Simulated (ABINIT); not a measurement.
Related calculations, starting from WS2 (Tungstenite).

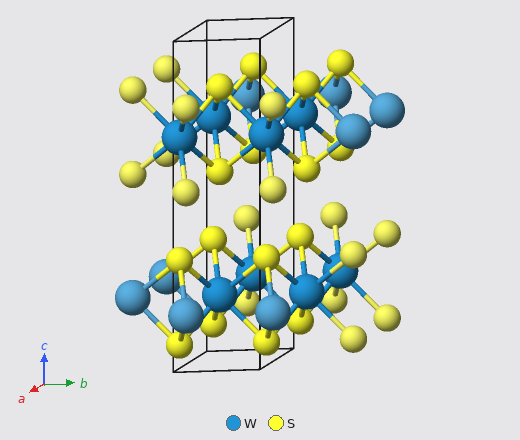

The structure (tungsten blue, sulfur yellow). 2×2×1 cells are drawn. Some periodic images of atoms are drawn too.

It takes space group P6_3/mmc (No. 194, hexagonal). Conventional cell: a = 3.153 Å, b = 3.153 Å, c = 12.323 Å, α = 90.00°, β = 90.00°, γ = 120.00°. Nearest to W lie 6 S at 2.40 Å. S has 3 W at 2.40 Å nearest. Farther neighbours and most contacts between anions are not listed.

```
W S
1.0
     3.15320    0.00000    0.00000
    -1.57660    2.73075    0.00000
     0.00000    0.00000   12.32300
W S
2 4
Cartesian
  0.0000 1.8205 3.0808
  1.5766 0.9103 9.2423
  0.0000 1.8205 7.6711
  1.5766 0.9103 1.5096
  0.0000 1.8205 10.8134
  1.5766 0.9103 4.6519
```

The cell and positions come from the Crystallography Open Database and are kept as given unless a step says otherwise. Spin-orbit coupling is left out unless a run names it.

Binding of the lowest exciton below the direct gap on several meshes. The term is the screened Coulomb energy of one cell of the mesh. Program: ABINIT 10.8.3.

| run | mesh cell's Coulomb term (eV) | binding (eV) |
| --- | --- | --- |
| 15×15×4 | 0.09135 | 0.096 |
| 12×12×4 | 0.106 | 0.110 |
| 9×9×4 | 0.1284 | 0.127 |
| 6×6×2 | 0.212 | 0.215 |
| 3×3×1 | 0.424 | 0.471 |

Question: Fit the values against the mesh cell's Coulomb term by a straight line and predict the withheld run, 9×9×2 (mesh cell's Coulomb term = 0.1618). How good is the prediction?

Least squares: the means are x = 0.1924 and y = 0.204 eV; Σ(x − x̄)(y − ȳ) = 0.08595 and Σ(x − x̄)² = 0.07579, so the slope is 1.134.

binding: -0.014 +1.1340 x eV, with an r.m.s. residual of 0.007 eV. It predicts 0.169 eV; the run gave 0.166 eV, a miss of −0.003 eV, 1 % of the range of the series. The prediction is good.

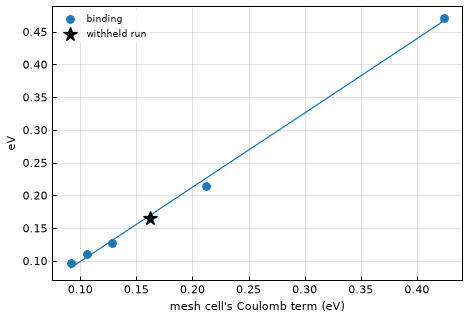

The fit and the withheld run.

The binding follows the mesh's own term while the mesh is too coarse to resolve the exciton, and levels off only beyond that, so no converged binding can be read from this line.

Limits: not at the basis limit; no spin-orbit coupling; coarse k mesh.

Measured cost of this study's runs, whether or not they are used above (ABINIT, PBE, WS2, 6 atoms, cutoff 31 Ha), on shared hosts:

| run | k-mesh | bands | empty bands | screening cutoff | hardware | wall time |
| --- | --- | --- | --- | --- | --- | --- |
| SCF | 6×6×2 | – | – | – | 8 MPI ranks of Arm Neoverse V2 | 21 s |
| states at fixed density | 3×3×1 | 166 | – | – | 3 MPI ranks × 2 threads of Arm Neoverse V2 | 33 s |
| BSE | 3×3×1 | 28 | 2 | 3 Ha | 8 MPI ranks of Arm Neoverse V2 | 3.4 s |
| states at fixed density | 6×6×2 | 38 | – | – | 8 MPI ranks of Arm Neoverse V2 | 13 s |
| BSE | 6×6×2 | 28 | 2 | 3 Ha | 8 MPI ranks of Arm Neoverse V2 | 6.9 s |
| states at fixed density | 9×9×2 | 38 | – | – | 8 MPI ranks of Arm Neoverse V2 | 17 s |
| BSE | 9×9×2 | 28 | 2 | 3 Ha | 8 MPI ranks of Arm Neoverse V2 | 14 s |
| states at fixed density | 9×9×4 | 38 | – | – | 8 MPI ranks of Arm Neoverse V2 | 26 s |
| BSE | 9×9×4 | 28 | 2 | 3 Ha | 8 MPI ranks of Arm Neoverse V2 | 36 s |
| states at fixed density | 12×12×4 | 38 | – | – | 8 MPI ranks of Arm Neoverse V2 | 42 s |
| BSE | 12×12×4 | 28 | 2 | 3 Ha | 8 MPI ranks of Arm Neoverse V2 | 1.9 min |
| states at fixed density | 15×15×4 | 38 | – | – | 8 MPI ranks of Arm Neoverse V2 | 53 s |
| BSE | 15×15×4 | 28 | 2 | 3 Ha | 8 MPI ranks of Arm Neoverse V2 | 5.1 min |

Each time is that of one step. Some steps read the files of earlier runs, which need not all be listed here.

[Paths, hosts, dates, memory and timing lines, banners, echoed tables and standing remarks are left out of the program output.]

[Logs are printed without paths, hosts, clocks, repeated set-up lines and the standing remarks that a program may print on its own settings, such as how far it seeks lower states.]

[Runs of the session that timed out or met a known fault of the program may be left out.]

[Hosts, paths, dates, database ids (printed as entryN), source tags and the programs' standing remarks are cut or masked in the printed files.]

[G0W0 gaps are taken among the corrected bands and points alone; a level outside them can change the order at an edge.]

[Where the unnamed code stands beside ABINIT at settings called matched, ABINIT's density can come from a denser mesh and the files from another edition; pairs whose starting gaps differed by over 0.03 eV were left out, so agreement reads better than it is.]
